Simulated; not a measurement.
# Collinear magnetic orders of MnPt3

Aim: find out whether MnPt3 carries moments, and which collinear order costs least.

Program: an electronic-structure code. Level of theory: PBE; plane-wave spin-polarised DFT, collinear, PAW, self-consistent single point; PAW set soft_1. Results are calculated unless marked as measured.

## Step 1: Set-up

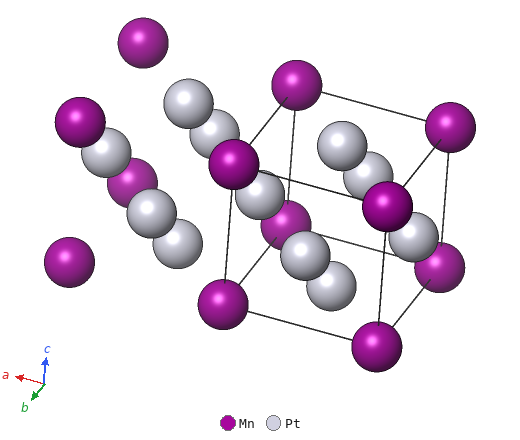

The starting structure, seen from a free direction (manganese purple, platinum light grey). 2×1×1 cells are drawn. Some periodic images of atoms are drawn too.

## Step 2: Run 1 (ferro +)

The first start has every moment pointing the same way.

The input, input.yaml:

```yaml
crystal:
  lattice:
    - [3.9, 0.0, 0.0]
    - [0.0, 3.9, 0.0]
    - [0.0, 0.0, 3.9]
  atoms:
    - { symbol: Mn, position: [0.0, 0.0, 0.0], spin: 3.5 }
    - { symbol: Pt, position: [0.0, 0.5, 0.5] }
    - { symbol: Pt, position: [0.5, 0.0, 0.5] }
    - { symbol: Pt, position: [0.5, 0.5, 0.0] }
magnetization:
  spin_polarized: true
kpoints:
  mp_grid: { grid: [8, 8, 8] }
hamiltonian:
  xc: pbe
  pseudopotentials: { kind: paw, paw: { folder: soft_1 } }
scf:
  occupations: { method: fermi_dirac, width: 0.05 }
  lower_state_search: "off"
checkpoint:
  write: ground.run
  compress: false
  write_wavefunctions: false
  write_every: 100000
```

Run with:

```sh
$ dft run input.yaml --threads 4 --pin off --max-ram 8192MiB --backend cpu --events-out ev --progress --plain --runs-dir out
```

Numbers of over 12 decimals in the logs are rounded to 6 here.

What it wrote:

```text
Engine: dft, x86_64-unknown-linux-gnu
Pseudopotentials: kind: paw
Pseudopotential: Mn, paw, valence charge 15, recommended cutoff 420 eV (normal), soft_1/Mn.paw
Pseudopotential: Pt, paw, valence charge 18, recommended cutoff 420 eV (normal), soft_1/Pt.paw
Functional definition: PBE
  parameter kappa = 0.804
  parameter beta = 0.066725
  exchange = pbe_x(kappa = kappa, mu = beta*pi^2/3)
  correlation = pbe_c(beta = beta)
Crystal: 4 atoms, lattice volume = 59.319 Å³
Basis set: ecut = 420 eV, 1189 PW (Γ)
Bands: 44, of which v1, the nominal top of the filled ones, is band 35 counted from 1 (34 counted from 0)
Symmetry: 48 space group operations
Space group: Pm-3m (ITA 221), of the structure as read, at distance tolerance 3.9e-5 Å
Magnetic group: BNS 221.92 (UNI 1594), of the structure as read, at distance tolerance 3.9e-5 Å
k-points: 35 of 512
Non-local potential: Mn, projectors of the file, l = 0: 3, l = 1: 2, l = 2: 3, l = 3: 1
Non-local potential: Pt, projectors of the file, l = 0: 3, l = 1: 2, l = 2: 2, l = 3: 1
PAW form: soft (Blöchl's): semilocal exchange-correlation on the pseudo side does not see the compensation charge
PAW one-centre angular grid: Mn, 590 points (default); XC on 64 Gauss nodes
PAW one-centre angular grid: Pt, 590 points (default); XC on 64 Gauss nodes
Initial density: superposition of atomic densities (chi_scale 0.1, normalization cell, long waves kept (reshape's long-wave potential 0.00 eV rms))
Starting moments: Σ|m| = 3.5 μB on 1 of 4 sites
Initial wavefunctions: pseudopotential atomic-orbital guess
Functional: x = pbe(κ = 0.804, μ = 0.219515), c = pbe(β = 0.066725)
SCF iter   1: F=—  HF=-41489.516663 eV  |F-HF|=—  |Δ(HF+E_count)|=         —  Δρ=3.64e-1 (↑1.41e-1 ↓3.64e-1)  dr2=2.01e2  dr2_m=8.55e0  M=1.070 μB ∫|m|=1.100 μB  β_m=0.30  ethr=3.10e-3  ⟨swp⟩=5.7  Hψ=9941  notcnv=0  defer=12
preconditioner: auto → Kerker (q_TF=auto, 2.798 Å⁻¹)  [metal: Δε(μ)=0.022 eV  Ē_g=8.495 eV  σ=0.050 eV  W_gap=0.11  n_scr=26 (ndim 8)  ℏωp=29.3 eV  f_vac=0.000  D(μ)=6.69/eV (n_scr^D=80)]
spin=Collinear: Kerker preconditioning applied to the charge; magnetization (m = ρ↑ − ρ↓) channel mixes plain (no charge-response kernel on spin).
SCF iter   2: F=—  HF=-41480.099906 eV  |F-HF|=—  |Δ(HF+E_count)|=    9.42e0  Δρ=1.97e-1 (↑1.97e-1 ↓9.92e-2)  dr2=4.49e1  dr2_m=1.35e0  M=2.877 μB ∫|m|=2.949 μB  β_m=0.30  ethr=3.10e-3  ⟨swp⟩=4.0  Hψ=7360  notcnv=0  defer=135
SCF iter   3: F=—  HF=-41474.859380 eV  |F-HF|=—  |Δ(HF+E_count)|=    5.24e0  Δρ=5.02e-2 (↑2.37e-2 ↓5.02e-2)  dr2=2.14e0  dr2_m=2.44e-1  M=4.053 μB ∫|m|=4.139 μB  β_m=0.30  ethr=3.10e-3  ⟨swp⟩=3.1  Hψ=6767  notcnv=0  defer=162
SCF iter   4: F=—  HF=-41474.650569 eV  |F-HF|=—  |Δ(HF+E_count)|=   2.09e-1  Δρ=5.87e-2 (↑5.87e-2 ↓1.30e-2)  dr2=2.50e0  dr2_m=4.18e-1  M=4.148 μB ∫|m|=4.261 μB  β_m=0.30  ethr=3.10e-3  ⟨swp⟩=2.7  Hψ=6371  notcnv=0  defer=164
SCF iter   5: F=—  HF=-41474.289492 eV  |F-HF|=—  |Δ(HF+E_count)|=   3.61e-1  Δρ=2.79e-2 (↑1.29e-2 ↓2.79e-2)  dr2=1.70e-1  dr2_m=2.02e-1  M=4.082 μB ∫|m|=4.234 μB  β_m=0.30  ethr=3.10e-3  ⟨swp⟩=2.3  Hψ=5228  notcnv=0  defer=146
SCF iter   6: F=—  HF=-41474.329742 eV  |F-HF|=—  |Δ(HF+E_count)|=   4.02e-2  Δρ=2.30e-2 (↑7.19e-3 ↓2.30e-2)  dr2=2.56e-1  dr2_m=1.11e-1  M=4.057 μB ∫|m|=4.229 μB  β_m=0.30  ethr=2.47e-4  ⟨swp⟩=2.3  Hψ=4330  notcnv=0  defer=153
Mixer restart at iter 6: flushing history
spin-set hold released at iteration 6 (the charge has settled, or the pull on large starting moments outlasts its swing): the magnetisation degrees of freedom join the quasi-Newton model from the next iteration; the mixer history was flushed
SCF iter   7: F=—  HF=-41474.325556 eV  |F-HF|=—  |Δ(HF+E_count)|=   4.19e-3  Δρ=1.86e-2 (↑1.86e-2 ↓1.13e-2)  dr2=3.02e-2  dr2_m=1.20e-1  M=4.167 μB ∫|m|=4.351 μB  β_m=0.41  ethr=2.47e-4  ⟨swp⟩=2.2  Hψ=3895  notcnv=0  defer=154
SCF iter   8: F=—  HF=-41474.338502 eV  |F-HF|=—  |Δ(HF+E_count)|=   1.29e-2  Δρ=9.98e-3 (↑9.19e-3 ↓9.98e-3)  dr2=2.82e-3  dr2_m=4.95e-2  M=4.164 μB ∫|m|=4.365 μB  β_m=0.52  ethr=4.37e-5  ⟨swp⟩=2.1  Hψ=4958  notcnv=0  defer=159
SCF iter   9: F=—  HF=-41474.350825 eV  |F-HF|=—  |Δ(HF+E_count)|=   1.23e-2  Δρ=3.53e-3 (↑3.28e-3 ↓3.53e-3)  dr2=8.73e-4  dr2_m=6.18e-3  M=4.191 μB ∫|m|=4.419 μB  β_m=0.65  ethr=4.09e-6  ⟨swp⟩=2.0  Hψ=5306  notcnv=0  defer=162
SCF iter  10: F=—  HF=-41474.352432 eV  |F-HF|=—  |Δ(HF+E_count)|=   1.61e-3  Δρ=5.88e-4 (↑5.88e-4 ↓5.26e-4)  dr2=9.65e-4  dr2_m=8.65e-6  M=4.202 μB ∫|m|=4.444 μB  β_m=0.71  ethr=1.27e-6  ⟨swp⟩=2.0  Hψ=4973  notcnv=0  defer=162
SCF iter  11: F=—  HF=-41474.352364 eV  |F-HF|=—  |Δ(HF+E_count)|=   6.77e-5  Δρ=3.32e-4 (↑3.32e-4 ↓1.25e-4)  dr2=1.66e-4  dr2_m=8.27e-6  M=4.204 μB ∫|m|=4.448 μB  β_m=0.80  ethr=1.27e-6  ⟨swp⟩=1.0  Hψ=2941  notcnv=0  defer=162
SCF iter  12: F=—  HF=-41474.352353 eV  |F-HF|=—  |Δ(HF+E_count)|=   1.11e-5  Δρ=4.51e-5 (↑2.84e-5 ↓4.51e-5)  dr2=1.59e-6  dr2_m=1.96e-7  M=4.205 μB ∫|m|=4.449 μB  β_m=0.90  ethr=2.41e-7  ⟨swp⟩=1.5  Hψ=3031  notcnv=0  defer=162
SCF iter  13: F=—  HF=-41474.352356 eV  |F-HF|=—  |Δ(HF+E_count)|=   2.41e-6  Δρ=4.84e-5 (↑4.84e-5 ↓2.17e-5)  dr2=2.79e-6  dr2_m=2.22e-7  M=4.206 μB ∫|m|=4.450 μB  β_m=0.90  ethr=2.30e-9  ⟨swp⟩=2.0  Hψ=3674  notcnv=0  defer=162
SCF iter  14: F=—  HF=-41474.352355 eV  |F-HF|=—  |Δ(HF+E_count)|=   2.55e-7  Δρ=1.53e-5 (↑1.53e-5 ↓5.19e-6)  dr2=1.86e-7  dr2_m=3.58e-8  M=4.206 μB ∫|m|=4.450 μB  β_m=0.91  ethr=2.30e-9  ⟨swp⟩=1.4  Hψ=2980  notcnv=0  defer=162
SCF iter  15: F=-41474.352355 eV  HF=-41474.352355 eV  |F-HF|=5.46e-10  |Δ(HF+E_count)|=   1.32e-8  Δρ=7.12e-7 (↑7.12e-7 ↓6.97e-7)  dr2=8.66e-10  dr2_m=1.21e-10  M=4.206 μB ∫|m|=4.450 μB  ethr=1.45e-10  ⟨swp⟩=2.0  Hψ=5517  notcnv=0
SCF 1 converged in 15 iterations: F = -41474.352355 eV  dr2 = 8.66e-10
  greatest PAW one-centre occupation: 1.000 electrons in one spin orbital (limit 2), on the Mn atom at site 0 (counted from 0), in its partial waves of l = 1
SCF converged after 15 iterations
Magnetization: 4.2056 μB (36.6028 up, 32.3972 down)
Absolute magnetization: 4.4526 μB (∫|ρ↑−ρ↓|, with the PAW one-centre terms)
Spin contamination: 0.2087 ħ² per cell (⟨S²⟩ above its minimum at these occupations)
Per-site moments (μB) at R_I (Å): [(3.762344, 1.137558), (0.146709, 1.137558), (0.146709, 1.137558), (0.146709, 1.137558)]
Free energy (F): -41474.352355 eV
Harris-Foulkes:  -41474.352355 eV  (|F-HF|=5.46e-10)
Internal energy: -41474.331741 eV  (E = F + TS)
E sigma→0 (E₀):  -41474.342048 eV
Entropy (-TS):   -0.020614 eV (-5.153 meV/atom)
Fermi energy:    21.391757 eV
--- Per-component energies (eV) ---
  E_band       = -632.060770
  E_kinetic    = 2105.885446
  E_local      = -6374.557067  (includes V_loc(G=0)·N_el)
  E_nonlocal   = 1072.509549
  E_hartree    = 2411.766041
  E_xc         = -806.394172
  E_vxc        = -954.041638  (∫ρ·V_xc dr)
  E_paw        = -29780.990633  (= ΣΔE_a)
  E_vpaw       = -1305.392706  (= ΣTr[D̂ρ^β])
  E_aug_tail   = 0.003731  (compensation charges beyond the density's cutoff)
  E_ewald      = -10102.554636
  E_smearing   = -0.020614  (= −TS)
  E_closure    = -0.000000  (closes the sum)
  Σ components = -41474.352355   (vs F -41474.352355, Δ=0.00e0)
```

The job ended after 2.9 s (4 threads of Intel Xeon 6975P-C (Granite Rapids), shared host; peak memory 0.45 GiB; 7.6 s of CPU time).

Site moment by atom:

| atom | site moment (μB) |
| --- | --- |
| Mn1 | 3.76 |
| Pt2 | 0.15 |
| Pt3 | 0.15 |
| Pt4 | 0.15 |

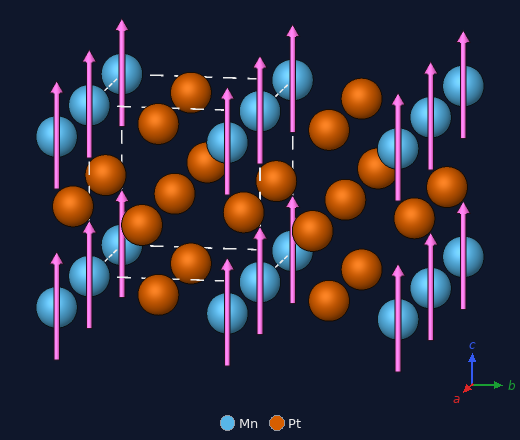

Site moment as arrows, the longest 3.76 μB. Up and down stand for the sign. Arrows give size and sign along the axis of quantisation, drawn up and down the page. 2×2×1 cells are drawn. Some periodic images of atoms are drawn too.

The run ends ferromagnetic, with moments up to 3.76 μB.

## Step 3: Order 2, typed as antiferro q=(0,1/2,1/2) +−

Wavevectors q are in fractions of the reciprocal vectors of the first cell as typed.

Now an order with opposed moments, at the same cutoff and smearing.

This order needs a doubled cell of 8 atoms.

input.yaml, the sections that differ from step 2:

```yaml
crystal:
  lattice:
    - [3.9, 0.0, 0.0]
    - [0.0, 7.8, 0.0]
    - [0.0, 3.9, 3.9]
  atoms:
    - { symbol: Mn, position: [0.0, 0.0, 0.0], spin: 3.5 }
    - { symbol: Mn, position: [0.0, 0.5, 0.0], spin: -3.5 }
    - { symbol: Pt, position: [0.0, 0.0, 0.5] }
    - { symbol: Pt, position: [0.0, 0.5, 0.5] }
    - { symbol: Pt, position: [0.5, 0.75, 0.5] }
    - { symbol: Pt, position: [0.5, 0.25, 0.5] }
    - { symbol: Pt, position: [0.5, 0.25, 0.0] }
    - { symbol: Pt, position: [0.5, 0.75, 0.0] }
kpoints:
  mp_grid: { grid: [8, 4, 8] }
output:
  write_density: true
  write_potential: true
  elf: true
  volumetric_format: npy
# magnetization, hamiltonian, scf, checkpoint: as in step 2
```

What it wrote:

```text
[...]
Crystal: 8 atoms, lattice volume = 118.638 Å³
Basis set: ecut = 420 eV, 2321 PW (Γ)
Bands: 87, of which v1, the nominal top of the filled ones, is band 69 counted from 1 (68 counted from 0)
Symmetry: 16 space group operations
[...]
k-points: 45 of 256
[...]
Starting moments: Σ|m| = 7 μB on 2 of 8 sites
Starting magnetic order: antiferromagnet; a translation exchanges its spin sublattices: spin-degenerate at every k-point
[...]
SCF iter   1: F=—  HF=-82979.040499 eV  |F-HF|=—  |Δ(HF+E_count)|=         —  Δρ=2.78e-1 (↑2.78e-1 ↓2.78e-1)  dr2=4.06e2  dr2_m=1.75e1  M=0.000 μB ∫|m|=1.394 μB  β_m=0.30  ethr=3.10e-3  ⟨swp⟩=4.9  Hψ=11942  notcnv=0  defer=118
[...]
SCF iter  13: F=-82948.652896 eV  HF=-82948.652896 eV  |F-HF|=8.45e-9  |Δ(HF+E_count)|=   3.99e-8  Δρ=2.37e-6 (↑2.37e-6 ↓2.37e-6)  dr2=1.52e-8  dr2_m=2.78e-9  M=0.000 μB ∫|m|=8.130 μB  ethr=7.25e-11  ⟨swp⟩=8.2  Hψ=11596  notcnv=0
SCF 1 converged in 13 iterations: F = -82948.652896 eV  dr2 = 1.52e-8
[...]
SCF converged after 13 iterations
Magnetization: 0.0000 μB (69.0000 up, 69.0000 down)
Absolute magnetization: 8.1649 μB (∫|ρ↑−ρ↓|, with the PAW one-centre terms)
[...]
Per-site moments (μB) at R_I (Å): [(3.737653, 1.137558), (-3.737653, 1.137558), (-2.1606869168696795e-16, 1.137558), (2.2873923792849237e-16, 1.137558), (3.6705746081333793e-16, 1.137558), (-3.6867446099408447e-16, 1.137558), (-7.468887405054651e-16, 1.137558), (7.780253122160814e-16, 1.137558)]
Free energy (F): -82948.652896 eV
[...]
Internal energy: -82948.604372 eV  (E = F + TS)
E sigma→0 (E₀):  -82948.628634 eV
Entropy (-TS):   -0.048524 eV (-6.065 meV/atom)
Fermi energy:    21.473249 eV
[...]
--- Band table (eV; the first three rows and the last of 90) ---
  k-point 0 ↑: bands = [... 65 lower, 21.6315, 22.0012, 22.0621, 22.0621, 22.0750, 23.2768, 23.2768, 23.2977, ... 14 higher]
  k-point 1 ↑: bands = [... 65 lower, 21.2930, 21.4086, 21.5679, 21.6989, 22.0626, 22.3427, 23.1112, 23.2499, ... 14 higher]
  k-point 2 ↑: bands = [... 65 lower, 20.8014, 20.8470, 21.0229, 21.0359, 21.1079, 22.0639, 22.8414, 23.0840, ... 14 higher]
  k-point 44 ↓: bands = [... 65 lower, 20.8842, 20.8938, 20.9160, 21.0257, 21.3440, 21.3444, 22.5890, 22.9432, ... 14 higher]
```

It took 6.8 s on 4 threads; peak memory 0.9 GiB.

Site moment by atom:

| atom | site moment (μB) |
| --- | --- |
| Mn1 | 3.74 |
| Mn2 | -3.74 |
| Pt3 | 0.00 |
| Pt4 | 0.00 |
| Pt5 | 0.00 |
| Pt6 | 0.00 |
| Pt7 | 0.00 |
| Pt8 | 0.00 |

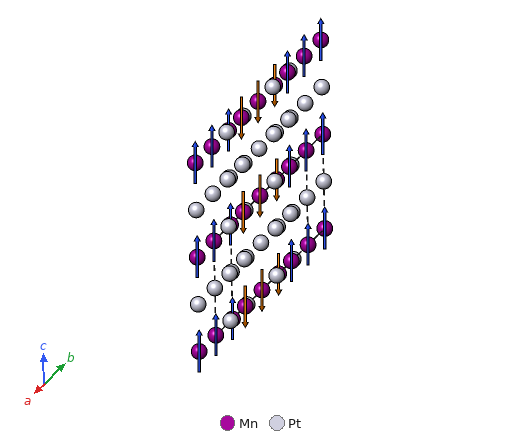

Site moment as arrows, the longest 3.74 μB. Up and down stand for the sign. Arrows give size and sign along the axis of quantisation, drawn up and down the page. The two directions have two colours. 2×1×2 cells are drawn. Some periodic images of atoms are drawn too.

The run ends antiferromagnetic, with moments up to 3.74 μB, 6.48 meV an atom above the first run in free energy.

## Step 4: Start 3: antiferro q=(0,0,1/2) +−

A self-consistent run from these starting moments shows which magnetic state they lead to.

This order needs a doubled cell of 8 atoms.

This run holds the same structure in another cell (b 7.800 → 3.900 Å, c 5.515 → 7.800 Å, α 45.0 → 90.0°).

input.yaml, the sections that differ from step 3:

```yaml
crystal:
  lattice:
    - [3.9, 0.0, 0.0]
    - [0.0, 3.9, 0.0]
    - [0.0, 0.0, 7.8]
  atoms:
    - { symbol: Mn, position: [0.0, 0.0, 0.0], spin: 3.5 }
    - { symbol: Mn, position: [0.0, 0.0, 0.5], spin: -3.5 }
    - { symbol: Pt, position: [0.0, 0.5, 0.25] }
    - { symbol: Pt, position: [0.0, 0.5, 0.75] }
    - { symbol: Pt, position: [0.5, 0.0, 0.25] }
    - { symbol: Pt, position: [0.5, 0.0, 0.75] }
    - { symbol: Pt, position: [0.5, 0.5, 0.0] }
    - { symbol: Pt, position: [0.5, 0.5, 0.5] }
kpoints:
  mp_grid: { grid: [8, 8, 4] }
# magnetization, hamiltonian, scf, checkpoint: as in step 3
# output: removed
```

What it wrote:

```text
[...]
Crystal: 8 atoms, lattice volume = 118.638 Å³
Basis set: ecut = 420 eV, 2355 PW (Γ)
Bands: 87, of which v1, the nominal top of the filled ones, is band 69 counted from 1 (68 counted from 0)
[... 1 set-up line left out ...]
[...]
k-points: 45 of 256
[...]
Starting moments: Σ|m| = 7 μB on 2 of 8 sites
[...]
Free energy (F): -82948.629173 eV
[...]
Internal energy: -82948.571231 eV  (E = F + TS)
E sigma→0 (E₀):  -82948.600202 eV
Entropy (-TS):   -0.057942 eV (-7.243 meV/atom)
Fermi energy:    21.468104 eV
[...]
[key lines of the parts left out:]
SCF converged after 13 iterations
Magnetization: 0.0000 μB (69.0000 up, 69.0000 down)
```

Run time: 4.6 s. Hardware: 4 threads; peak memory 0.88 GiB.

Site moment by atom:

| atom | site moment (μB) |
| --- | --- |
| Mn1 | 3.74 |
| Mn2 | -3.74 |
| Pt3 | 0.00 |
| Pt4 | 0.00 |
| Pt5 | 0.00 |
| Pt6 | 0.00 |
| Pt7 | 0.04 |
| Pt8 | -0.04 |

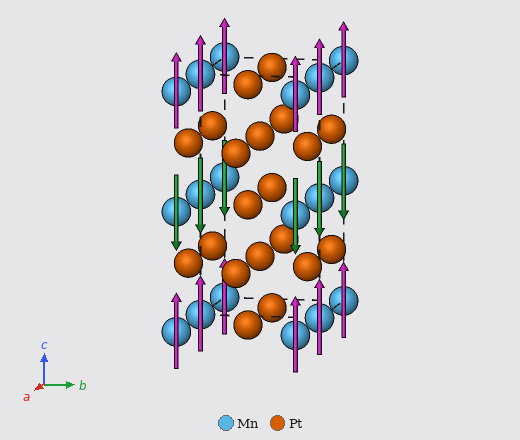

Site moment as arrows, the longest 3.74 μB. Up and down stand for the sign. Arrows give size and sign along the axis of quantisation, drawn up and down the page. The two directions have two colours. 2×1×1 cells are drawn. Some periodic images of atoms are drawn too.

The run ends antiferromagnetic, with moments up to 3.74 μB, 9.44 meV an atom above the first run in free energy.

## Step 5: Order 4, typed as antiferro q=(1/2,1/2,1/2) +−

The density is converged from the given moments; the state reached depends on that start.

This order needs a doubled cell of 8 atoms.

This run holds the same structure in another cell (a 3.900 → 7.800 Å, b 3.900 → 5.515 Å, c 7.800 → 5.515 Å, α 90.0 → 60.0°, β 90.0 → 45.0°, γ 90.0 → 45.0°).

input.yaml, the sections that differ from step 4:

```yaml
crystal:
  lattice:
    - [7.8, 0.0, 0.0]
    - [3.9, 3.9, 0.0]
    - [3.9, 0.0, 3.9]
  atoms:
    - { symbol: Mn, position: [0.0, 0.0, 0.0], spin: 3.5 }
    - { symbol: Mn, position: [0.5, 0.0, 0.0], spin: -3.5 }
    - { symbol: Pt, position: [0.5, 0.5, 0.5] }
    - { symbol: Pt, position: [0.0, 0.5, 0.5] }
    - { symbol: Pt, position: [0.0, 0.0, 0.5] }
    - { symbol: Pt, position: [0.5, 0.0, 0.5] }
    - { symbol: Pt, position: [0.0, 0.5, 0.0] }
    - { symbol: Pt, position: [0.5, 0.5, 0.0] }
kpoints:
  mp_grid: { grid: [4, 8, 8] }
# magnetization, hamiltonian, scf, checkpoint: as in step 4
```

What it wrote:

```text
[...]
Crystal: 8 atoms, lattice volume = 118.638 Å³
Basis set: ecut = 420 eV, 2277 PW (Γ)
Bands: 87, of which v1, the nominal top of the filled ones, is band 69 counted from 1 (68 counted from 0)
[... 1 set-up line left out ...]
[...]
k-points: 19 of 256
[...]
Starting moments: Σ|m| = 7 μB on 2 of 8 sites
[...]
Free energy (F): -82948.296935 eV
[...]
Internal energy: -82948.212809 eV  (E = F + TS)
E sigma→0 (E₀):  -82948.254872 eV
Entropy (-TS):   -0.084126 eV (-10.516 meV/atom)
Fermi energy:    21.464981 eV
[...]
[key lines of the parts left out:]
SCF converged after 13 iterations
Magnetization: 0.0000 μB (69.0000 up, 69.0000 down)
```

It took 2.1 s on 4 threads; peak memory 0.72 GiB.

The run ends antiferromagnetic, with moments up to 3.72 μB, 51.0 meV an atom above the first run in free energy.

## Step 6: Ranking

Lowest of the starts tried; no proof of the ground state. Ranking, by row:

| typed order | final state | order kept | energy over the lowest (meV an atom) | energy (meV a magnetic atom) | largest moment (μB) | net moment (μB a cell) | atoms |
| --- | --- | --- | --- | --- | --- | --- | --- |
| ferro + | ferromagnetic | yes | 0 | 0 | 3.762 | 4.206 | 4 |
| antiferro q=(0,1/2,1/2) +- | antiferromagnetic | yes | 6.477 | 25.91 | 3.738 | 0 | 8 |
| antiferro q=(0,0,1/2) +- | antiferromagnetic | yes | 9.442 | 37.77 | 3.736 | 0 | 8 |
| antiferro q=(1/2,1/2,1/2) +- | antiferromagnetic | yes | 50.97 | 203.9 | 3.724 | 0 | 8 |

## Step 7: Check by the couplings

Couplings from a run on the lowest state (constrained moments), for some of the shells:

| pair | distance (Å) | mean J (meV) | range within the shell (meV) |
| --- | --- | --- | --- |
| Mn–Mn | 3.90 | 10.0 | 0 |
| Mn–Mn | 5.52 | -1.91 | 0 |
| Mn–Mn | 6.75 | 2.08 | 0 |
| Mn–Mn | 7.80 | -1.31 | 0 |
| Mn–Mn | 8.72 | -0.0186 | 0 |
| Mn–Mn | 9.55 | 0.0565 | 0 |

With E = −Σ J e·e over ordered pairs, summed pair by pair out to 11.03 Å, the orders cost (meV a magnetic atom):

| typed order | self-consistent | from the couplings |
| --- | --- | --- |
| ferro + | 0.0 | 0.0 |
| antiferro q=(0,1/2,1/2) +- | 25.9 | 51.0 |
| antiferro q=(0,0,1/2) +- | 37.8 | 44.4 |
| antiferro q=(1/2,1/2,1/2) +- | 203.9 | 152.9 |

## Step 8: What came out

| Item | Value |
| --- | --- |
| lowest state found | ferromagnetic (typed ferro +) |
| largest site moment in that state | 3.76 μB |
| net moment a cell in that state | 4.21 μB |
| next state | antiferromagnetic, 25.9 meV a magnetic atom higher |

In words: Of the runs that finished, the ferromagnetic state from the start «ferro +» lies lowest, with moments up to 3.76 μB, 26 meV a magnetic atom below the next, an antiferromagnetic state. The moments on Mn change by no more than 2 % between the orders, so they keep their size. The couplings rank the orders otherwise than the self-consistent runs; why was not tested.

To bear in mind: Only free energies at a smearing of 0.05 eV are compared; with states at the Fermi level the differences shift at zero width. Only the starts of this study were tried, which is no proof of the ground state: further patterns and wavevectors are not in the ranking. The cell is a database entry; whether it is the phase that this substance takes at low temperature was not checked, so the results belong to this structure alone. The program's own search for lower states was off in the run that this rests on.

[Logs and program files are shortened in this print: banners, set-up blocks, solver, clock and traceback lines can be left out without a mark of their own.]

[Logs are printed without paths, hosts, clocks, repeated set-up lines and the standing remarks that a program may print on its own settings, such as how far it seeks lower states.]

[Hosts, paths, dates, database ids (printed as entryN), source tags and the programs' standing remarks are cut or masked in the printed files.]

[Where a cell is said to come from a database of computed structures, the database is the Materials Project.]
